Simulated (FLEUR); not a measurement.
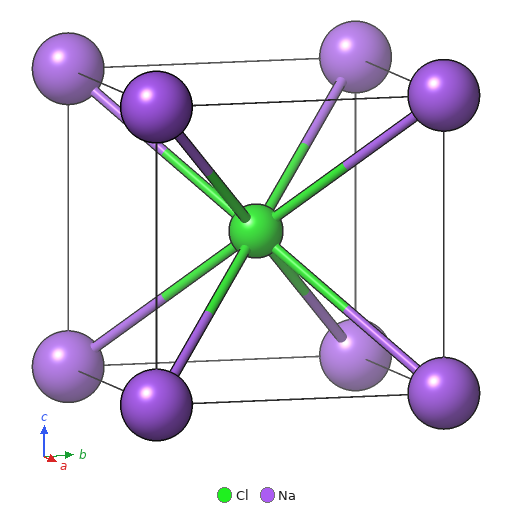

System: NaCl, space group Pm-3m (No. 221). The picture shows the conventional cell.

Starting cell:
```
Cl Na
1.0
     3.50219    0.00000    0.00000
     0.00000    3.50219    0.00000
     0.00000    0.00000    3.50219
Cl Na
1 1
Direct
  0.50000 0.50000 0.50000
  0.00000 0.00000 0.00000
```

Method: all-electron LAPW DFT, no spin polarisation; energies at scaled volumes of the given cell, shape and fractions fixed, counted from the fit's minimum, third-order Birch-Murnaghan fit (FLEUR MaX-R8.1 (later development tree)). Level: PBEsol.

k mesh 8×8×8; occupations Fermi–Dirac; smearing width 0.05 eV; potentials all electron; program settings basis FLAPW, kmax 4.1 1/bohr.

Predict the energy against volume. The volume takes the values 20.19, 20.62, 21.48, 22.34, 22.77 Å³/atom.

A third-order Birch–Murnaghan fit gives V0 = 20.48 Å³/atom, B0 = 28.6 GPa and B′ = 4.7. The energy is 0.38 meV/atom at volume 20.19 Å³/atom and 18.60 meV/atom at 22.77 Å³/atom; the lowest computed point is at volume 20.62 Å³/atom (0.08 meV/atom), and no other minimum shows.

| volume (Å³/atom) | energy (meV/atom) |
| --- | --- |
| 20.19 | 0.38 |
| 20.62 | 0.08 |
| 21.48 | 3.95 |
| 22.34 | 12.72 |
| 22.77 | 18.60 |

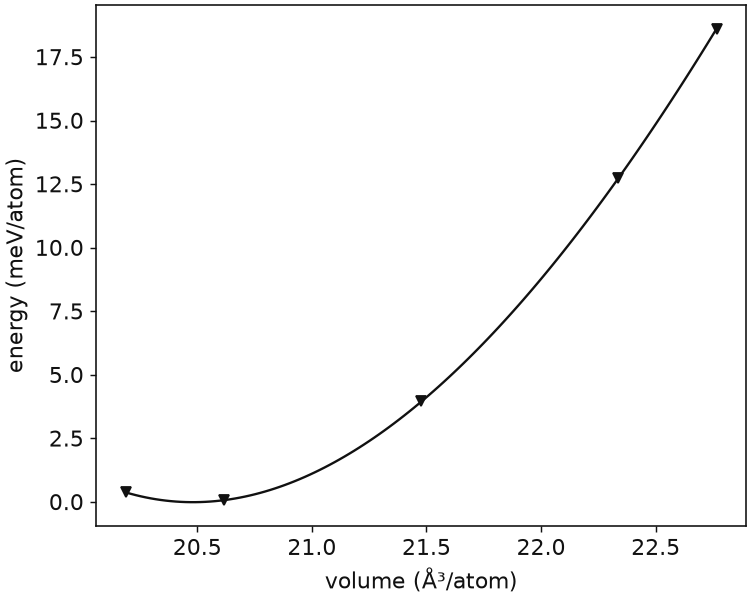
